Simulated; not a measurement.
Run report: Sn32HO31 (charge −1), single-point calculation (part 1 of 2)

The run: single-point calculation of Sn32HO31 (defect cell, 64 atoms in the cell, total charge −1). Method and program: DFT PBE, scalar-relativistic, plane waves, PAW, spin-polarised.

The structure derives from a Materials Project entry.

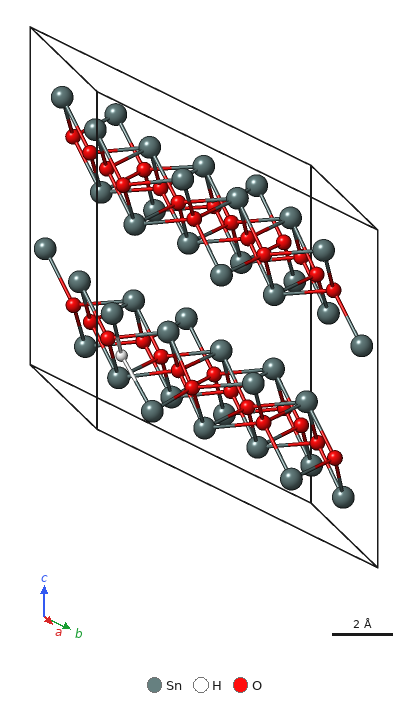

*The structure (ball-and-stick view of the cell of the calculation, seen slightly off an axis). An atom can appear more than once, as a periodic image.*

## Input file
```yaml
crystal:
  lattice:
    - [-10.947648, 0.0, 0.0]
    - [0.0, -10.951184, 0.0]
    - [0.0, 5.475592, 10.22196]
  atoms:
    - { symbol: Sn, position: [-0.0017535834, 0.3058035022, 0.8655496089] }
    - { symbol: Sn, position: [0.0018218159, 0.8061058515, 0.8609074956] }
    - { symbol: Sn, position: [0.7483496179, 0.0541289827, 0.8611886059] }
    - { symbol: Sn, position: [0.7521726149, 0.5588519591, 0.8657713288] }
    - { symbol: Sn, position: [0.5026243034, 0.8075311142, 0.8620314128] }
    - { symbol: Sn, position: [0.4975291955, 0.3073548087, 0.8647198688] }
    - { symbol: Sn, position: [0.2524885506, 0.5581753537, 0.8647457683] }
    - { symbol: Sn, position: [0.2471990841, 0.0554056466, 0.8615271008] }
    - { symbol: Sn, position: [0.0045829957, 0.1957417456, 0.1343375931], spin: 0.2 }
    - { symbol: Sn, position: [0.0011526892, 0.6917024337, 0.1365335721] }
    - { symbol: Sn, position: [0.7470035343, 0.936926074, 0.1344041799], spin: 0.2 }
    - { symbol: Sn, position: [0.7479428068, 0.4432088578, 0.1370395019] }
    - { symbol: Sn, position: [0.4979475548, 0.6916613247, 0.134263724] }
    - { symbol: Sn, position: [0.5007270946, 0.19573731, 0.1369027532] }
    - { symbol: Sn, position: [0.2508238194, 0.4442299379, 0.1341440293] }
    - { symbol: Sn, position: [0.2513632141, 0.9423764192, 0.1363888524] }
    - { symbol: Sn, position: [0.0049583566, 0.052593779, 0.3653661784], spin: 0.2 }
    - { symbol: Sn, position: [0.0011115138, 0.5562340878, 0.3642433874] }
    - { symbol: Sn, position: [0.7481093317, 0.8058678567, 0.3640183966] }
    - { symbol: Sn, position: [0.7446318976, 0.3143984505, 0.3679645918], spin: 0.2 }
    - { symbol: Sn, position: [0.4968132341, 0.5618446621, 0.3667456747] }
    - { symbol: Sn, position: [0.5007503594, 0.056489996, 0.3642567824] }
    - { symbol: Sn, position: [0.2511076366, 0.3088781094, 0.3638505375] }
    - { symbol: Sn, position: [0.2512959607, 0.8069142289, 0.366369373] }
    - { symbol: Sn, position: [0.0021867123, 0.442583575, 0.638274509] }
    - { symbol: Sn, position: [-0.0018280633, 0.9428119231, 0.633517667] }
    - { symbol: Sn, position: [0.7480976735, 0.1948254892, 0.6383732589] }
    - { symbol: Sn, position: [0.7514905784, 0.6901511513, 0.634083307] }
    - { symbol: Sn, position: [0.4979192049, 0.9434619311, 0.6343966235] }
    - { symbol: Sn, position: [0.5032429275, 0.443992194, 0.637764697] }
    - { symbol: Sn, position: [0.2521916882, 0.6917911956, 0.634379021] }
    - { symbol: Sn, position: [0.2470291626, 0.1946357718, 0.6371687516] }
    - { symbol: H, position: [0.8794555198, 0.1163772472, 0.2428243027], spin: 0.2 }
    - { symbol: O, position: [0.8741339949, 0.6228040534, 0.2505063558] }
    - { symbol: O, position: [0.6248628468, 0.8738315219, 0.2466097599] }
    - { symbol: O, position: [0.6245332832, 0.3802621665, 0.2585053026] }
    - { symbol: O, position: [0.3740027495, 0.6262077162, 0.2498041165] }
    - { symbol: O, position: [0.3774118365, 0.126225843, 0.2500622301] }
    - { symbol: O, position: [0.124660604, 0.373168498, 0.2462047246] }
    - { symbol: O, position: [0.1251490805, 0.8765070028, 0.254068653] }
    - { symbol: O, position: [0.8724210005, 0.1238828406, 0.7494264504] }
    - { symbol: O, position: [0.8777012371, 0.6239282585, 0.7492790264] }
    - { symbol: O, position: [0.6252318933, 0.8709543177, 0.7436662797] }
    - { symbol: O, position: [0.6252970767, 0.3788647622, 0.7547584455] }
    - { symbol: O, position: [0.3804889385, 0.6255470752, 0.7495242048] }
    - { symbol: O, position: [0.3695460108, 0.1256965055, 0.7493764935] }
    - { symbol: O, position: [0.1250804181, 0.3763381793, 0.755486893] }
    - { symbol: O, position: [0.1245882853, 0.8732046053, 0.7442513181] }
    - { symbol: O, position: [0.8751870931, 0.3757925922, 0.7530142343] }
    - { symbol: O, position: [0.8749005889, 0.8719124112, 0.7454109629] }
    - { symbol: O, position: [0.6210201296, 0.1255593169, 0.7506217149] }
    - { symbol: O, position: [0.6289406492, 0.6258653025, 0.7509869759] }
    - { symbol: O, position: [0.3749519591, 0.8758420903, 0.7500341778] }
    - { symbol: O, position: [0.3751433991, 0.3746046849, 0.7473750543] }
    - { symbol: O, position: [0.1291197969, 0.6246180162, 0.7495732109] }
    - { symbol: O, position: [0.1211396666, 0.1244425405, 0.7491686012] }
    - { symbol: O, position: [0.8748666074, 0.8766106264, 0.2506939918] }
    - { symbol: O, position: [0.8744352509, 0.3686286584, 0.2504811427] }
    - { symbol: O, position: [0.6231336569, 0.6253707169, 0.2497932808] }
    - { symbol: O, position: [0.6324414346, 0.1262428861, 0.2503177179] }
    - { symbol: O, position: [0.3749465811, 0.3773016151, 0.2498232886] }
    - { symbol: O, position: [0.3749487009, 0.8758108125, 0.2513555056] }
    - { symbol: O, position: [0.1229238121, 0.1253200033, 0.2508045942] }
    - { symbol: O, position: [0.1250402667, 0.6255989676, 0.251451114] }
magnetization:
  spin_polarized: true
total_charge: -1
basis:
  ecutwfc: 420
  fft_grid_basis: typed
kpoints:
  mp_grid: { grid: [1, 1, 1] }
hamiltonian:
  xc: pbe
  pseudopotentials: { kind: paw }
scf:
  occupations: { method: gaussian, width: 0.05 }
output:
  forces: true
  stress: false
  eigenvalues: true
  bader: true
  write_density: true
  volumetric_format: npy
  populations: true
```

Run on 8 threads of Arm Neoverse V1, 24 GiB of memory available, shared host.

Run as:
```bash
dft run input.yaml --threads 8 --pin off --max-ram 16384MiB --backend cpu --events-out ev --progress --plain --runs-dir out
```

## The program's output
```
Engine: dft, aarch64-unknown-linux-gnu
Pseudopotentials: kind: paw
Pseudopotential: Sn, paw, valence charge 14, recommended cutoff 420 eV (normal), Sn.paw
Pseudopotential: H, paw, valence charge 1, recommended cutoff 420 eV (normal), H.paw
Pseudopotential: O, paw, valence charge 6, recommended cutoff 420 eV (normal), O.paw
Functional definition: PBE
  parameter kappa = 0.804
  parameter beta = 0.06672455060314922
  exchange = pbe_x(kappa = kappa, mu = beta*pi^2/3)
  correlation = pbe_c(beta = beta)
Crystal: 64 atoms, lattice volume = 1225.508 Å³
Basis set: ecut = 420 eV, 23981 PW (Γ), exchange–correlation on 150×150×160 points (8 copies of the dense FFT grid, shifted against one another)
Bands: 383, of which v1, the nominal top of the filled ones, is band 318 counted from 1 (317 counted from 0)
Symmetry: 1 space group operations
Space group: P1 (ITA 1), of the structure as read, at distance tolerance 1.1e-4 Å
Magnetic group: BNS 1.1 (UNI 1), of the structure as read, at distance tolerance 1.1e-4 Å
k-points: 1
Non-local potential: Sn, projectors of the file, l = 0: 2, l = 1: 2, l = 2: 2, l = 3: 2
Non-local potential: H, projectors of the file, l = 0: 2, l = 1: 1
Non-local potential: O, projectors of the file, l = 0: 2, l = 1: 2, l = 2: 1
PAW form: soft (Blöchl's): semilocal exchange-correlation on the pseudo side does not see the compensation charge
PAW one-centre angular grid: Sn, 590 points (default); XC on 64 Gauss nodes
PAW one-centre angular grid: H, 110 points (default); XC on 64 Gauss nodes
PAW one-centre angular grid: O, 110 points (default); XC on 64 Gauss nodes
Initial density: superposition of atomic densities (chi_scale 0.1, normalization cell, long waves kept (reshape's long-wave potential 0.39 eV rms))
Starting moments: Σ|m| = 1 μB on 5 of 64 sites
Initial wavefunctions: pseudopotential atomic-orbital guess
Functional: x = pbe(κ = 0.804, μ = 0.2195149727645171), c = pbe(β = 0.06672455060314922)
SCF iter   1: F=—  HF=-210382.575437 eV  |F-HF|=—  |Δ(HF+E_count)|=         —  Δρ=2.54e-2 (↑2.42e-2 ↓2.54e-2)  dr2=4.53e1  dr2_m=1.17e-1  M=0.081 μB ∫|m|=0.168 μB  β_m=0.30  ethr=3.10e-3  ⟨swp⟩=6.0  Hψ=3206  notcnv=0  defer=30
preconditioner: auto → Resta (q_TF=auto, 2.446 Å⁻¹)  ε∞=3.2  [insulator: Δε(μ)=0.102 eV  Ē_g=18.088 eV  σ=0.050 eV  W_gap=0.85  n_scr=306 (ndim 8)  ℏωp=26.8 eV  f_vac=0.000  D(μ)=12.26/eV (n_scr^D=58)  ε∞_Penn≈3.2]
spin=Collinear: Resta preconditioning applied to the charge; magnetization (m = ρ↑ − ρ↓) channel mixes plain (no charge-response kernel on spin).
SCF iter   2: F=—  HF=-210375.062028 eV  |F-HF|=—  |Δ(HF+E_count)|=    7.51e0  Δρ=1.48e-2 (↑1.39e-2 ↓1.48e-2)  dr2=1.44e1  dr2_m=5.90e-2  M=0.080 μB ∫|m|=0.133 μB  β_m=0.30  ethr=3.10e-3  ⟨swp⟩=3.0  Hψ=1530  notcnv=0  defer=118
SCF iter   3: F=—  HF=-210372.047330 eV  |F-HF|=—  |Δ(HF+E_count)|=    3.01e0  Δρ=6.92e-3 (↑6.57e-3 ↓6.92e-3)  dr2=2.46e0  dr2_m=3.01e-2  M=0.074 μB ∫|m|=0.113 μB  β_m=0.30  ethr=2.27e-3  ⟨swp⟩=4.0  Hψ=1309  notcnv=0  defer=118
SCF iter   4: F=—  HF=-210371.784504 eV  |F-HF|=—  |Δ(HF+E_count)|=   2.63e-1  Δρ=3.24e-3 (↑3.24e-3 ↓3.11e-3)  dr2=3.52e-1  dr2_m=1.54e-2  M=0.069 μB ∫|m|=0.100 μB  β_m=0.30  ethr=3.88e-4  ⟨swp⟩=4.0  Hψ=1334  notcnv=0  defer=114
SCF iter   5: F=—  HF=-210371.834885 eV  |F-HF|=—  |Δ(HF+E_count)|=   5.04e-2  Δρ=1.25e-3 (↑1.25e-3 ↓1.20e-3)  dr2=3.72e-2  dr2_m=7.86e-3  M=0.066 μB ∫|m|=0.091 μB  β_m=0.30  ethr=5.53e-5  ⟨swp⟩=2.0  Hψ=1302  notcnv=0  defer=114
SCF iter   6: F=—  HF=-210371.851937 eV  |F-HF|=—  |Δ(HF+E_count)|=   1.71e-2  Δρ=7.87e-4 (↑7.87e-4 ↓7.68e-4)  dr2=1.11e-2  dr2_m=4.03e-3  M=0.061 μB ∫|m|=0.082 μB  β_m=0.30  ethr=5.85e-6  ⟨swp⟩=2.0  Hψ=906  notcnv=0  defer=114
SCF iter   7: F=—  HF=-210371.861572 eV  |F-HF|=—  |Δ(HF+E_count)|=   9.63e-3  Δρ=4.86e-4 (↑4.86e-4 ↓4.75e-4)  dr2=1.35e-3  dr2_m=2.09e-3  M=0.055 μB ∫|m|=0.073 μB  β_m=0.30  ethr=1.74e-6  ⟨swp⟩=2.0  Hψ=1290  notcnv=0  defer=114
Mixer restart at iter 7: flushing history
spin-set hold released at iteration 7 (site moments contracting): the magnetisation degrees of freedom join the quasi-Newton model from the next iteration; the mixer history was flushed
SCF iter   8: F=—  HF=-210371.862852 eV  |F-HF|=—  |Δ(HF+E_count)|=   1.28e-3  Δρ=3.49e-4 (↑3.49e-4 ↓3.46e-4)  dr2=7.50e-4  dr2_m=1.09e-3  M=0.051 μB ∫|m|=0.066 μB  β_m=0.65  ethr=2.12e-7  ⟨swp⟩=2.0  Hψ=896  notcnv=0  defer=114
SCF iter   9: F=—  HF=-210371.865059 eV  |F-HF|=—  |Δ(HF+E_count)|=   2.21e-3  Δρ=5.49e-5 (↑5.49e-5 ↓4.50e-5)  dr2=9.77e-5  dr2_m=1.08e-5  M=0.034 μB ∫|m|=0.041 μB  β_m=0.68  ethr=1.18e-7  ⟨swp⟩=2.5  Hψ=1229  notcnv=0  defer=114
SCF iter  10: F=—  HF=-210371.865427 eV  |F-HF|=—  |Δ(HF+E_count)|=   3.68e-4  Δρ=3.23e-5 (↑2.68e-5 ↓3.23e-5)  dr2=3.65e-5  dr2_m=2.66e-6  M=0.027 μB ∫|m|=0.033 μB  β_m=0.74  ethr=1.54e-8  ⟨swp⟩=2.0  Hψ=1081  notcnv=0  defer=114
SCF iter  11: F=—  HF=-210371.865466 eV  |F-HF|=—  |Δ(HF+E_count)|=   3.86e-5  Δρ=1.67e-5 (↑1.67e-5 ↓1.55e-5)  dr2=1.47e-5  dr2_m=5.21e-7  M=0.021 μB ∫|m|=0.025 μB  β_m=0.71  ethr=5.74e-9  ⟨swp⟩=2.0  Hψ=968  notcnv=0  defer=114
SCF iter  12: F=—  HF=-210371.865475 eV  |F-HF|=—  |Δ(HF+E_count)|=   9.49e-6  Δρ=6.46e-6 (↑6.46e-6 ↓5.99e-6)  dr2=1.47e-6  dr2_m=1.51e-7  M=0.016 μB ∫|m|=0.018 μB  β_m=0.68  ethr=2.31e-9  ⟨swp⟩=2.0  Hψ=962  notcnv=0  defer=114
SCF iter  13: F=—  HF=-210371.865477 eV  |F-HF|=—  |Δ(HF+E_count)|=   1.50e-6  Δρ=4.21e-6 (↑3.60e-6 ↓4.21e-6)  dr2=2.64e-7  dr2_m=1.07e-7  M=0.013 μB ∫|m|=0.015 μB  β_m=0.70  ethr=2.31e-10  ⟨swp⟩=2.0  Hψ=970  notcnv=0  defer=114
SCF iter  14: F=—  HF=-210371.865478 eV  |F-HF|=—  |Δ(HF+E_count)|=   8.62e-7  Δρ=2.44e-6 (↑2.44e-6 ↓2.41e-6)  dr2=1.20e-8  dr2_m=6.35e-8  M=0.010 μB ∫|m|=0.012 μB  β_m=0.85  ethr=1.57e-11  ⟨swp⟩=13.0  Hψ=3731  notcnv=0
SCF iter  15: F=—  HF=-210371.865478 eV  |F-HF|=—  |Δ(HF+E_count)|=   9.09e-7  Δρ=1.75e-6 (↑1.75e-6 ↓1.71e-6)  dr2=4.05e-8  dr2_m=2.42e-8  M=0.006 μB ∫|m|=0.007 μB  β_m=0.93  ethr=1.89e-12  ⟨swp⟩=5.0  Hψ=2444  notcnv=0
SCF iter  16: F=—  HF=-210371.865479 eV  |F-HF|=—  |Δ(HF+E_count)|=   3.60e-7  Δρ=1.48e-6 (↑1.42e-6 ↓1.48e-6)  dr2=6.41e-8  dr2_m=9.27e-9  M=0.004 μB ∫|m|=0.004 μB  β_m=0.85  ethr=1.89e-12  ⟨swp⟩=5.0  Hψ=2232  notcnv=0
SCF iter  17: F=—  HF=-210371.865479 eV  |F-HF|=—  |Δ(HF+E_count)|=   1.24e-7  Δρ=6.18e-7 (↑6.18e-7 ↓5.67e-7)  dr2=4.73e-9  dr2_m=3.00e-9  M=0.002 μB ∫|m|=0.002 μB  β_m=0.84  ethr=1.89e-12  ⟨swp⟩=4.0  Hψ=1796  notcnv=0
SCF iter  18: F=-210371.865479 eV  HF=-210371.865479 eV  |F-HF|=6.98e-10  |Δ(HF+E_count)|=   5.67e-8  Δρ=3.16e-7 (↑2.50e-7 ↓3.16e-7)  dr2=2.59e-9  dr2_m=3.94e-10  M=0.001 μB ∫|m|=0.001 μB  ethr=1.00e-12  ⟨swp⟩=5.0  Hψ=2113  notcnv=0
SCF 1 converged in 18 iterations: F = -210371.865479 eV  dr2 = 2.59e-9
  greatest PAW one-centre occupation: 0.993 electrons in one spin orbital (limit 2), on the Sn atom at site 29 (counted from 0), in its partial waves of l = 2
```

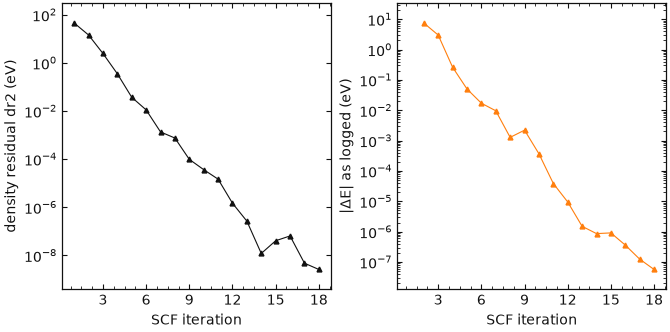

*Convergence of the self-consistent field: density residual dr2 and size of the energy change against the SCF iteration.*

The residual comes down, with one marked jump up, by a factor of about 3, at step 15.

```
WARN: the starting moments were not kept: the SCF closed with an absolute magnetisation of 7.4e-4 μB, where they sum to 1 μB in size (5 sites). That is at most 0.1 of that sum. Measured as dr2_m measures the in/out step, that magnetisation stands 3.0e-9 eV from none, at or under the dr2_threshold of 1.0e-7 eV: it is no larger than a step whose dr2_m would equal this threshold. The system may hold no moment; this SCF shows only that its start led to no more than that. To try another start: raise the starting moments (crystal.atoms[].spin, magnetization.per_species, magnetization.initial_magnetization, or on a non-collinear deck that types none of these the spinor_matrix: blocks that start its atoms; where the total moment is fixed, keep their sum and leave initial_magnetization as it is; typed ones take the place of any that the run laid by itself, positive ones on a crystal's lanthanoids without a Hubbard term where scf.initial_density.shell_occupations: [] is typed) or, if the notice of its spin-set hold's release reads "site moments contracting" or "site moments show no strong build", lengthen the hold (scf.mixing.spin_hold: { on: { confirm: 4 } }). Each may lead to a state that holds a moment. A second SCF, from the converged charge density, with the starting moments and any scf.initial_density.shell_occupations laid on it anew, would have followed, and was not run: the deck does not ask for one (magnetization.retry_lost_moments is false, the default). To let it run, set magnetization.retry_lost_moments: true and run the deck again, where that key's refused combinations let it; where memory then withholds it, that run's warning says so.
SCF converged after 18 iterations
Magnetization: 0.0006 μB (318.0003 up, 317.9997 down)
Absolute magnetization: 0.0008 μB (∫|ρ↑−ρ↓|, with the PAW one-centre terms)
Spin contamination: 0.0000 ħ² per cell (⟨S²⟩ above its minimum at these occupations)
Per-site moments (μB) at R_I (Å): [(1.5975501630502444e-6, 0.9264971749441485), (1.682460336030894e-6, 0.928209105630206), (1.6686795399306154e-6, 0.9263413244267836), (1.6228976369446682e-6, 0.927240359212578), (1.3018283278599088e-6, 0.9229562192550647), (1.4184790080217483e-6, 0.9273718264363175), (1.44523360652683e-6, 0.927437666065684), (1.238387468578044e-6, 0.9245264118077312), (4.261356857427958e-7, 0.9042972548598587), (1.3464031054961907e-6, 0.9270142885694393), (4.631760175355522e-7, 0.904442551673823), (1.4488470381466108e-6, 0.9282730292508906), (1.798674319183271e-6, 0.9276273119207772), (1.5714314765485988e-6, 0.9285608197810374), (1.8139516995717218e-6, 0.9283257372527364), (1.4606020480019861e-6, 0.9276264590730932), (4.67421344667157e-7, 0.9004656363911107), (1.3371538619320402e-6, 0.9285183792015678), (1.3570115878797052e-6, 0.9279879043621516), (5.285338096693368e-7, 0.8966248757467187), (1.7819131962134274e-6, 0.9266162937491002), (1.4471379112263127e-6, 0.9296797357874652), (1.4568380883249217e-6, 0.9300605450317294), (1.7982356098933793e-6, 0.9243833419831967), (1.597744839522441e-6, 0.9264293294515771), (1.547680676488497e-6, 0.926799560050551), (1.5988683401528225e-6, 0.9278297794234746), (1.5528284039368235e-6, 0.9248906732242201), (1.4073362883402567e-6, 0.928924891614524), (1.1881898362669243e-6, 0.9228610961016996), (1.4043389610671418e-6, 0.9287093830380211), (1.1542745883229026e-6, 0.9214325054899951), (1.3602373303844908e-5, 0.9417277427661832), (-1.0711140314848296e-6, 0.9282730292508906), (-5.162249727080812e-7, 0.904442551673823), (-7.613053021881975e-7, 0.8966248757467187), (-7.071276155303562e-7, 0.9243833419831967), (-7.366614831817062e-7, 0.9285608197810374), (-5.468495536193923e-7, 0.9042972548598587), (-7.759795426636292e-7, 0.9004656363911107), (-1.5399269666592109e-6, 0.9263413244267836), (-1.5819440783257084e-6, 0.9264293294515771), (-1.5416530862669078e-6, 0.9286633873387201), (-1.3673187114606322e-6, 0.9268406288325681), (-1.297793129767549e-6, 0.9228610961016996), (-1.2573809011254992e-6, 0.9214325054899951), (-1.3477027896002909e-6, 0.9266173579955328), (-1.4375469025595693e-6, 0.9287836648899866), (-8.071799448642095e-7, 0.9269776447809516), (-9.111966846719573e-7, 0.9248906732242201), (-3.4554515442387267e-7, 0.9273718264363175), (8.591012645450557e-8, 0.9255672009527326), (-6.336955811005721e-7, 0.9309631696008713), (-7.821242150717699e-7, 0.9289787588853448), (-3.405251870327131e-7, 0.927437666065684), (1.6868227505853378e-7, 0.9264971749441485), (-9.1223128647329e-7, 0.9274747762255855), (-1.3232742206124715e-6, 0.9216538487159964), (-1.67882297472117e-6, 0.9279879043621516), (-1.1629200908181791e-6, 0.9187505666221202), (-1.6944370235024836e-6, 0.9300605450317294), (-1.7014350135376633e-6, 0.9276264590730932), (-5.99821735503538e-7, 0.9284624091221744), (-1.6719210305090597e-6, 0.9270142885694393)]
Free energy (F): -210371.865479 eV
Harris-Foulkes:  -210371.865479 eV  (|F-HF|=6.98e-10)
Internal energy: -210371.839666 eV  (E = F + TS)
```

Timing: the run behind this (64 atoms in its input) needed 1.7 min of wall time on 8 threads of Arm Neoverse V1. The machine was shared with other jobs. The program was a development build.
